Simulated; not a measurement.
**P_Ga in GaN (P6_3mc), charge −1**

How does the lattice of GaN (P6_3mc) respond to P_Ga at charge −1, and which states lie at the filling edge? The model is a cell of 72 host atoms with 1 Ga taken out and 1 P put in.

Calculated with an electronic-structure code; plane-wave PAW DFT, r2SCAN; relaxation and single points of a defect supercell at fixed charge in a uniform background.

## Step 1: The starting structure

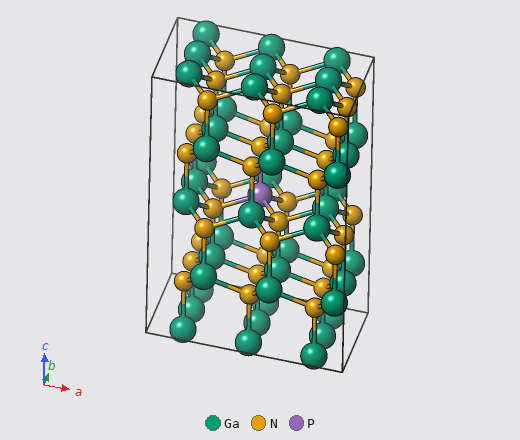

Start, viewed slightly off an axis; gallium teal, nitrogen orange, phosphorus purple. Some periodic images of atoms are drawn too.

The cell holds 72 atoms: 35 Ga, 36 N and 1 P. Cell: a = 9.550 Å, b = 9.550 Å, c = 10.368 Å, α = 90.0°, β = 90.0°, γ = 120.0°. It derives from GaN (space group P6_3mc). Nearest the centre at fractional (0.444, 0.556, 0.500): P34 at 0.00 Å, N11 at 1.95 Å, N43 at 1.95 Å, N35 at 1.95 Å, N40 at 1.95 Å, Ga9 at 3.18 Å, Ga13 at 3.18 Å, Ga41 at 3.18 Å. The cell carries charge −1.

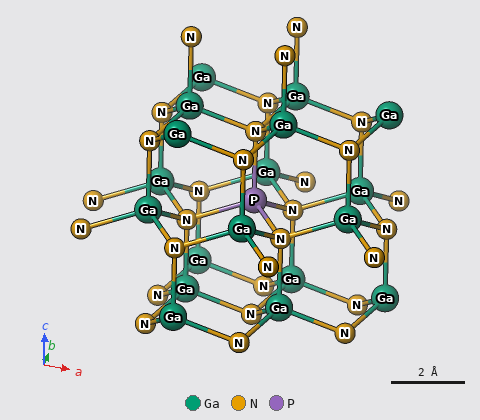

The atoms within 5 Å of the centre.

As a file:

```xyz
72
Lattice="9.5498 0.0000 0.0000 -4.7749 8.2704 0.0000 0.0000 0.0000 10.3677" Properties=species:S:1:pos:R:3 pbc="T T T"
Ga    1.5916    0.9189    2.5873
Ga    0.0000    1.8379    5.1792
N     1.5916    0.9189    4.5405
N     0.0000    1.8379    1.9486
Ga    1.5916    0.9189    7.7711
Ga    0.0000    1.8379   10.3630
N     1.5916    0.9189    9.7243
N     0.0000    1.8379    7.1324
Ga    0.0000    3.6757    2.5873
Ga   -1.5916    4.5947    5.1792
N     0.0000    3.6757    4.5405
N    -1.5916    4.5947    1.9486
Ga    0.0000    3.6757    7.7711
Ga   -1.5916    4.5947   10.3630
N     0.0000    3.6757    9.7243
N    -1.5916    4.5947    7.1324
Ga   -1.5916    6.4325    2.5873
Ga   -3.1833    7.3515    5.1792
N    -1.5916    6.4325    4.5405
N    -3.1833    7.3515    1.9486
Ga   -1.5916    6.4325    7.7711
Ga   -3.1833    7.3515   10.3630
N    -1.5916    6.4325    9.7243
N    -3.1833    7.3515    7.1324
Ga    4.7749    0.9189    2.5873
Ga    3.1833    1.8379    5.1792
N     4.7749    0.9189    4.5405
N     3.1833    1.8379    1.9486
Ga    4.7749    0.9189    7.7711
Ga    3.1833    1.8379   10.3630
N     4.7749    0.9189    9.7243
N     3.1833    1.8379    7.1324
Ga    3.1833    3.6757    2.5873
P     1.5916    4.5947    5.1792
N     3.1833    3.6757    4.5405
N     1.5916    4.5947    1.9486
Ga    3.1833    3.6757    7.7711
Ga    1.5916    4.5947   10.3630
N     3.1833    3.6757    9.7243
N     1.5916    4.5947    7.1324
Ga    1.5916    6.4325    2.5873
Ga    0.0000    7.3515    5.1792
N     1.5916    6.4325    4.5405
N     0.0000    7.3515    1.9486
Ga    1.5916    6.4325    7.7711
Ga    0.0000    7.3515   10.3630
N     1.5916    6.4325    9.7243
N     0.0000    7.3515    7.1324
Ga    7.9582    0.9189    2.5873
Ga    6.3665    1.8379    5.1792
N     7.9582    0.9189    4.5405
N     6.3665    1.8379    1.9486
Ga    7.9582    0.9189    7.7711
Ga    6.3665    1.8379   10.3630
N     7.9582    0.9189    9.7243
N     6.3665    1.8379    7.1324
Ga    6.3665    3.6757    2.5873
Ga    4.7749    4.5947    5.1792
N     6.3665    3.6757    4.5405
N     4.7749    4.5947    1.9486
Ga    6.3665    3.6757    7.7711
Ga    4.7749    4.5947   10.3630
N     6.3665    3.6757    9.7243
N     4.7749    4.5947    7.1324
Ga    4.7749    6.4325    2.5873
Ga    3.1833    7.3515    5.1792
N     4.7749    6.4325    4.5405
N     3.1833    7.3515    1.9486
Ga    4.7749    6.4325    7.7711
Ga    3.1833    7.3515   10.3630
N     4.7749    6.4325    9.7243
N     3.1833    7.3515    7.1324
```

The host's dielectric constants go in as inputs: (5.83, 5.83, 6.02) for the electrons alone, (10.10, 10.10, 11.19) with the ions, computed on the host (DFPT, PBEsol, on the r2SCAN cell), and a cell off the functional's own equilibrium shifts the ionic part.

The cell's shortest repeat is 9.5 Å.

Spin is on, and the cell's moment is fixed at 1 μB.

## Step 2: Relaxation, r2SCAN

Each atom starts 0.05 Å or so off its site in a random direction: a symmetric start keeps its symmetry, and would miss off-centre moves and Jahn–Teller distortions. Forces are taken at one point at (¼, ¼, ¼). The cell holds 1 electron more than the neutral one, with a uniform background that keeps it neutral on the whole. The electron count is odd, so at least one spin is unpaired; this run locks the moment at 1 μB.

File qm1_M1.relax/input.yaml:

```yaml
crystal:
  lattice:
    - [9.54981763, 0.0, 0.0]
    - [-4.77490882, 8.27038467, 0.0]
    - [0.0, 0.0, 10.36766323]
  atoms:
    - { symbol: Ga, position: [0.22222222, 0.11111111, 0.24955312] }
    - { symbol: Ga, position: [0.11111111, 0.22222222, 0.49955312] }
    - { symbol: "N", position: [0.22222222, 0.11111111, 0.43794688] }
    - { symbol: "N", position: [0.11111111, 0.22222222, 0.18794688] }
    - { symbol: Ga, position: [0.22222222, 0.11111111, 0.74955312] }
    - { symbol: Ga, position: [0.11111111, 0.22222222, 0.99955312] }
    - { symbol: "N", position: [0.22222222, 0.11111111, 0.93794688] }
    - { symbol: "N", position: [0.11111111, 0.22222222, 0.68794688] }
    - { symbol: Ga, position: [0.22222222, 0.44444444, 0.24955312] }
    - { symbol: Ga, position: [0.11111111, 0.55555556, 0.49955312] }
    - { symbol: "N", position: [0.22222222, 0.44444444, 0.43794688] }
    - { symbol: "N", position: [0.11111111, 0.55555556, 0.18794688] }
    - { symbol: Ga, position: [0.22222222, 0.44444444, 0.74955312] }
    - { symbol: Ga, position: [0.11111111, 0.55555556, 0.99955312] }
    - { symbol: "N", position: [0.22222222, 0.44444444, 0.93794688] }
    - { symbol: "N", position: [0.11111111, 0.55555556, 0.68794688] }
    - { symbol: Ga, position: [0.22222222, 0.77777778, 0.24955312] }
    - { symbol: Ga, position: [0.11111111, 0.88888889, 0.49955312] }
    - { symbol: "N", position: [0.22222222, 0.77777778, 0.43794688] }
    - { symbol: "N", position: [0.11111111, 0.88888889, 0.18794688] }
    - { symbol: Ga, position: [0.22222222, 0.77777778, 0.74955312] }
    - { symbol: Ga, position: [0.11111111, 0.88888889, 0.99955312] }
    - { symbol: "N", position: [0.22222222, 0.77777778, 0.93794688] }
    - { symbol: "N", position: [0.11111111, 0.88888889, 0.68794688] }
    - { symbol: Ga, position: [0.55555556, 0.11111111, 0.24955312] }
    - { symbol: Ga, position: [0.44444444, 0.22222222, 0.49955312] }
    - { symbol: "N", position: [0.55555556, 0.11111111, 0.43794688] }
    - { symbol: "N", position: [0.44444444, 0.22222222, 0.18794688] }
    - { symbol: Ga, position: [0.55555556, 0.11111111, 0.74955312] }
    - { symbol: Ga, position: [0.44444444, 0.22222222, 0.99955312] }
    - { symbol: "N", position: [0.55555556, 0.11111111, 0.93794688] }
    - { symbol: "N", position: [0.44444444, 0.22222222, 0.68794688] }
    - { symbol: Ga, position: [0.55555556, 0.44444444, 0.24955312] }
    - { symbol: P, position: [0.44444444, 0.55555556, 0.49955312] }
    - { symbol: "N", position: [0.55555556, 0.44444444, 0.43794688] }
    - { symbol: "N", position: [0.44444444, 0.55555556, 0.18794688] }
    - { symbol: Ga, position: [0.55555556, 0.44444444, 0.74955312] }
    - { symbol: Ga, position: [0.44444444, 0.55555556, 0.99955312] }
    - { symbol: "N", position: [0.55555556, 0.44444444, 0.93794688] }
    - { symbol: "N", position: [0.44444444, 0.55555556, 0.68794688] }
    - { symbol: Ga, position: [0.55555556, 0.77777778, 0.24955312] }
    - { symbol: Ga, position: [0.44444444, 0.88888889, 0.49955312] }
    - { symbol: "N", position: [0.55555556, 0.77777778, 0.43794688] }
    - { symbol: "N", position: [0.44444444, 0.88888889, 0.18794688] }
    - { symbol: Ga, position: [0.55555556, 0.77777778, 0.74955312] }
    - { symbol: Ga, position: [0.44444444, 0.88888889, 0.99955312] }
    - { symbol: "N", position: [0.55555556, 0.77777778, 0.93794688] }
    - { symbol: "N", position: [0.44444444, 0.88888889, 0.68794688] }
    - { symbol: Ga, position: [0.88888889, 0.11111111, 0.24955312] }
    - { symbol: Ga, position: [0.77777778, 0.22222222, 0.49955312] }
    - { symbol: "N", position: [0.88888889, 0.11111111, 0.43794688] }
    - { symbol: "N", position: [0.77777778, 0.22222222, 0.18794688] }
    - { symbol: Ga, position: [0.88888889, 0.11111111, 0.74955312] }
    - { symbol: Ga, position: [0.77777778, 0.22222222, 0.99955312] }
    - { symbol: "N", position: [0.88888889, 0.11111111, 0.93794688] }
    - { symbol: "N", position: [0.77777778, 0.22222222, 0.68794688] }
    - { symbol: Ga, position: [0.88888889, 0.44444444, 0.24955312] }
    - { symbol: Ga, position: [0.77777778, 0.55555556, 0.49955312] }
    - { symbol: "N", position: [0.88888889, 0.44444444, 0.43794688] }
    - { symbol: "N", position: [0.77777778, 0.55555556, 0.18794688] }
    - { symbol: Ga, position: [0.88888889, 0.44444444, 0.74955312] }
    - { symbol: Ga, position: [0.77777778, 0.55555556, 0.99955312] }
    - { symbol: "N", position: [0.88888889, 0.44444444, 0.93794688] }
    - { symbol: "N", position: [0.77777778, 0.55555556, 0.68794688] }
    - { symbol: Ga, position: [0.88888889, 0.77777778, 0.24955312] }
    - { symbol: Ga, position: [0.77777778, 0.88888889, 0.49955312] }
    - { symbol: "N", position: [0.88888889, 0.77777778, 0.43794688] }
    - { symbol: "N", position: [0.77777778, 0.88888889, 0.18794688] }
    - { symbol: Ga, position: [0.88888889, 0.77777778, 0.74955312] }
    - { symbol: Ga, position: [0.77777778, 0.88888889, 0.99955312] }
    - { symbol: "N", position: [0.88888889, 0.77777778, 0.93794688] }
    - { symbol: "N", position: [0.77777778, 0.88888889, 0.68794688] }
  host:
    repeats: [3, 3, 2]
    atoms:
      - { symbol: Ga, position: [0.66666667, 0.33333333, 0.49910624] }
      - { symbol: Ga, position: [0.33333333, 0.66666667, 0.99910624] }
      - { symbol: "N", position: [0.66666667, 0.33333333, 0.87589376] }
      - { symbol: "N", position: [0.33333333, 0.66666667, 0.37589376] }
total_charge: -1
basis:
  ecutwfc: 500
  xc_grid: 2
hamiltonian:
  xc: r2scan
  pseudopotentials: { kind: paw, paw: { folder: soft_1 } }
kpoints:
  mp_grid: { grid: [1, 1, 1], shift: [0.25, 0.25, 0.25] }
magnetization:
  spin_polarized: true
  initial_magnetization: 1
  spin_locking: { lock_magnetization: hard }
scf:
  occupations: { method: fixed }
  max_iter: 80
output:
  forces: true
  charged_corrections:
    epsilon: [5.83, 5.83, 6.02]
    static_epsilon: [10.1, 10.1, 11.19]
    defect_position: [0.444444, 0.555556, 0.499553]
relax:
  f_tol: 0.02
  max_steps: 80
  random_displacement: { amplitude: 0.05, seed: 3166 }
checkpoint:
  write: "../qm1_M1.relax.run"
  compress: false
  write_wavefunctions: true
  write_every: 100000
```

The run is started by

```bash
$ dft run input.yaml --threads 8 --pin off --max-ram 15073MiB --backend cpu --events-out ev --progress --plain --runs-dir out
```

Numbers of over 12 decimals in the logs are rounded to 6 here.

The program printed:

```text
[... repeated set-up lines and file paths are left out, and long positions are rounded to six places ...]
Warning: This run holds its total moment fixed (magnetization.spin_locking.lock_magnetization: hard) and mixes its density by anderson or broyden (scf.mixing.algorithm, typed or taken by auto). [...]
Engine: dft, aarch64-unknown-linux-gnu
Pseudopotentials: kind: paw
Pseudopotential: Ga, paw, valence charge 13, recommended cutoff 500 eV (meta_gga), soft_1/Ga.paw
Pseudopotential: N, paw, valence charge 5, recommended cutoff 500 eV (meta_gga), soft_1/N.paw
Pseudopotential: P, paw, valence charge 5, recommended cutoff 500 eV (meta_gga), soft_1/P.paw
Functional definition: r2SCAN
  parameter k0 = 0.174
  parameter k1 = 0.065
  parameter a1 = 4.9479
  exchange = r2scan_x(k0 = k0, k1 = k1, a1 = a1)
  correlation = r2scan_c
Crystal: 72 atoms, lattice volume = 818.845 Å³
Basis set: ecut = 500 eV, 20899 PW (Γ), exchange–correlation on 144×144×160 points (8 copies of the dense FFT grid, shifted against one another)
Bands: 393, of which v1, the nominal top of the filled ones, is band 321 counted from 1 (320 counted from 0)
Symmetry: 1 space group operations
k-points: 1
Non-local potential: Ga, projectors of the file, l = 0: 2, l = 1: 2, l = 2: 3, l = 3: 1
Non-local potential: N, projectors of the file, l = 0: 2, l = 1: 2, l = 2: 1
Non-local potential: P, projectors of the file, l = 0: 2, l = 1: 2, l = 2: 1
PAW form: soft (Blöchl's): semilocal exchange-correlation on the pseudo side does not see the compensation charge
PAW frozen core: Ga, regenerated for the run's functional (the file was generated under x = pbe(κ = 0.804, μ = 0.219515), c = pbe(β = 0.066725))
PAW frozen core: N, regenerated for the run's functional (the file was generated under x = pbe(κ = 0.804, μ = 0.219515), c = pbe(β = 0.066725))
PAW frozen core: P, regenerated for the run's functional (the file was generated under x = pbe(κ = 0.804, μ = 0.219515), c = pbe(β = 0.066725))
PAW one-centre angular grid: Ga, 590 points (default); XC on 160 Gauss nodes
PAW one-centre angular grid: N, 302 points (default); XC on 160 Gauss nodes
PAW one-centre angular grid: P, 302 points (default); XC on 160 Gauss nodes
Initial density: superposition of atomic densities (chi_scale 0.1, normalization cell, long waves kept (reshape's long-wave potential 0.27 eV rms))
Starting moments: Σ|m| = 1 μB on 72 of 72 sites
Initial wavefunctions: pseudopotential atomic-orbital guess
Functional: x = r2scan, c = r2scan; τ floored in thin density (d = 2e-4 eV/Å³)
SCF iter   1: F=—  HF=-147318.956463 eV  |F-HF|=—  |Δ(HF+E_count)|=         —  Δρ=5.72e-2 (↑5.57e-2 ↓5.72e-2)  dr2=1.06e2  dr2_τ=2.63e0  dr2_m=2.32e-2  M=1.000 μB ∫|m|=1.034 μB  β_m=1.20  ethr=3.10e-3  ⟨swp⟩=5.0  Hψ=2073  notcnv=0  defer=136
preconditioner: auto → Resta (q_TF=auto, 2.619 Å⁻¹)  ε∞=4.4  [insulator: Δε(μ)=0.052 eV  Ē_g=17.750 eV  n_scr=236 (ndim 8)  ℏωp=32.9 eV  f_vac=0.000  ε∞_Penn≈4.4]
spin=Collinear: Resta preconditioning applied to the charge; magnetization (m = ρ↑ − ρ↓) channel mixes plain (no charge-response kernel on spin).
SCF iter   2: F=—  HF=-147302.929362 eV  |F-HF|=—  |Δ(HF+E_count)|=    1.60e1  Δρ=3.56e-2 (↑3.56e-2 ↓3.52e-2)  dr2=3.21e1  dr2_τ=1.56e-1  dr2_m=1.12e-2  M=1.000 μB ∫|m|=1.087 μB  β_m=1.20  ethr=3.10e-3  ⟨swp⟩=2.0  Hψ=1492  notcnv=0  defer=139  κ⁻¹=1.0e0(r=1)
SCF iter   3: F=—  HF=-147300.259455 eV  |F-HF|=—  |Δ(HF+E_count)|=    2.67e0  Δρ=1.84e-2 (↑1.80e-2 ↓1.84e-2)  dr2=6.18e0  dr2_τ=3.65e-2  dr2_m=8.95e-3  M=1.000 μB ∫|m|=1.137 μB  β_m=1.20  ethr=3.10e-3  ⟨swp⟩=3.0  Hψ=1617  notcnv=0  defer=141  κ⁻¹=8.5e-2(r=2)
SCF iter   4: F=—  HF=-147300.369081 eV  |F-HF|=—  |Δ(HF+E_count)|=   1.10e-1  Δρ=9.99e-3 (↑9.99e-3 ↓9.69e-3)  dr2=1.78e0  dr2_τ=1.63e-2  dr2_m=2.58e-3  M=1.000 μB ∫|m|=1.136 μB  β_m=1.20  ethr=9.64e-4  ⟨swp⟩=3.5  Hψ=860  notcnv=0  defer=141  κ⁻¹=8.8e-3(r=3)
[...]
Magnetization: 1.0000 μB (321.0000 up, 320.0000 down)
Absolute magnetization: 1.1927 μB (∫|ρ↑−ρ↓|, with the PAW one-centre terms)
Spin contamination: 0.0104 ħ² per cell (⟨S²⟩ above its minimum at these occupations)
Per-site moments (μB) at R_I (Å): [(8.766650122932833e-6, 0.795885), (-0.000882592, 0.776400), (0.00164557, 0.797144), [... 69 left out ...]
Free energy (F): -147303.550412 eV
Harris-Foulkes:  -147303.550412 eV  (|F-HF|=1.11e-8)
Internal energy: -147303.550412 eV  (E = F + TS)
E sigma→0 (E₀):  -147303.550412 eV
Fermi energy:    11.797351 (↑ 11.797351, ↓ 10.765066) eV
--- Per-component energies (eV) ---
  E_band       = -527.750862
  E_kinetic    = 8638.087467
  E_local      = -50884.132887  (includes V_loc(G=0)·N_el)
  E_nonlocal   = -1786.013264
  E_hartree    = 32076.612647
  E_xc         = -4195.177730
  E_vxc        = -5068.773558  (∫ρ·V_xc dr)
  E_paw        = -75648.191575  (= ΣΔE_a)
  E_vpaw       = -15856.321990  (= ΣTr[D̂ρ^β])
  E_aug_tail   = 0.000907  (compensation charges beyond the density's cutoff)
  E_vtau       = 276.176783  (kinetic-family band-sum trace: ∫τ·v_τ [+ j·A + Jᵃ·Aᵃ] dr)
  E_ewald      = -55480.723516
  E_core_change = -24.012462  (= ΣΔE_core)
  E_smearing   = -0.000000  (= −TS)
  E_closure    = 0.000000  (closes the sum)
  E_deformation_potential = -18.021762  (in the stress; not in F)
  Σ components = -147303.550412   (vs F -147303.550412, Δ=0.00e0)
--- Forces (eV/Å), atoms counted from 1 ---
  atom   1  Ga    -0.00027238    -0.00183618     0.00085397
  atom   2  Ga     0.00136870    -0.00468323    -0.00022457
  [... 6 atoms left out ...]
  atom   9  Ga     0.00027765     0.00045142     0.00200977
  [... 1 atom left out ...]
  atom  11  N      0.00304085     0.00114732    -0.00893457
  [... 1 atom left out ...]
  atom  13  Ga    -0.00440614    -0.00194103     0.00373049
  [... 19 atoms left out ...]
  atom  33  Ga    -0.00257248     0.00011498    -0.00008633
  atom  34  P     -0.00665133     0.00008520    -0.00181861
  atom  35  N      0.00252372    -0.00584521    -0.00729439
  [... 4 atoms left out ...]
  atom  40  N      0.00501806     0.00321375     0.00233542
  atom  41  Ga    -0.00212435    -0.00132521     0.00078872
  [... 1 atom left out ...]
  atom  43  N     -0.00225708     0.00343442    -0.00390696
  [... 1 atom left out ...]
  atom  45  Ga     0.00300732     0.00246203     0.00416409
  [... 27 atoms left out ...]
  max |Σ_I F_I| component: 1.09e-3 eV/Å
--- Charged-cell corrections in eV (Makov–Payne, q = -1.000 e, ε = [10.100, 10.100, 11.190]) ---
  F (periodic)     = -147303.550412  (uncorrected; the corrections below are reported, never added to it)
  E_corr1          = +0.209877  (monopole, q²α_M/2ε̄L, of the cell on which ε is isotropic)
  F Makov-Payne    = -147303.340535  (F + E_corr1; no measured alignment; for a localised charge, not one spread in a band: unchecked)
  no potential alignment in this run, which stands beside a crystal: run the host's input off dft write-host-input, and read the two finished runs by dft place-levels (neither reads a slab, a wire or a sheet, whose cell leaves a vacuum)
--- Band table (eV) ---
  k-point 0 ↑: bands = ["-7.6158", "-7.1759", "-7.0432", "-6.9486", [... 385 left out ...] "18.6066", "18.6825", "18.7340", "18.8153"]
  k-point 0 ↓: bands = ["-7.5029", "-7.1633", "-7.0347", "-6.9426", [... 385 left out ...] "18.6169", "18.7126", "18.7738", "18.8354"]
--- Relaxed structure (19 steps of the walk, 18 accepted, 0 SCFs on fresh bases) ---
  F+E_penalty+E_count = -147303.55041244 eV   max|allowed force component| = 8.951e-3 eV/Å
  atoms:
    - { symbol: Ga, position: [0.220632, 0.110077, 0.249596] }
    - { symbol: Ga, position: [0.111438, 0.226482, 0.497463] }
    [... 6 atoms left out ...]
    - { symbol: Ga, position: [0.220892, 0.443391, 0.245226] }
    [... 1 atom left out ...]
    - { symbol: N, position: [0.204546, 0.435915, 0.427232] }
    [... 1 atom left out ...]
    - { symbol: Ga, position: [0.216077, 0.441072, 0.754165] }
    [... 19 atoms left out ...]
    - { symbol: Ga, position: [0.551987, 0.445846, 0.236957] }
    - { symbol: P, position: [0.496482, 0.580992, 0.506971] }
    - { symbol: N, position: [0.556823, 0.453140, 0.426246] }
    [... 4 atoms left out ...]
    - { symbol: N, position: [0.440798, 0.553225, 0.763941] }
    - { symbol: Ga, position: [0.551233, 0.771182, 0.236890] }
    [... 1 atom left out ...]
    - { symbol: N, position: [0.554579, 0.768742, 0.426150] }
    [... 1 atom left out ...]
    - { symbol: Ga, position: [0.557140, 0.779208, 0.755965] }
    [... 27 atoms left out ...]
[key lines of the parts left out:]
SCF converged after 2 iterations
```

Run time: 10 min. Hardware: 8 threads of Arm Neoverse V2, shared host; peak memory 5 GiB; 79 min of CPU time.

[end of part 1 of 2]

[Logs are printed without paths, hosts, clocks, repeated set-up lines and the standing remarks that a program may print on its own settings, such as how far it seeks lower states.]

[Hosts, paths, dates, database ids (printed as entryN), source tags and the programs' standing remarks are cut or masked in the printed files.]

[A defect's name tells the site on which it was built; relaxed atoms can leave that site.]

[For some hosts the program warned that the k-mesh of the response run may be too coarse for force constants and the static dielectric constant; such warnings are not shown here.]
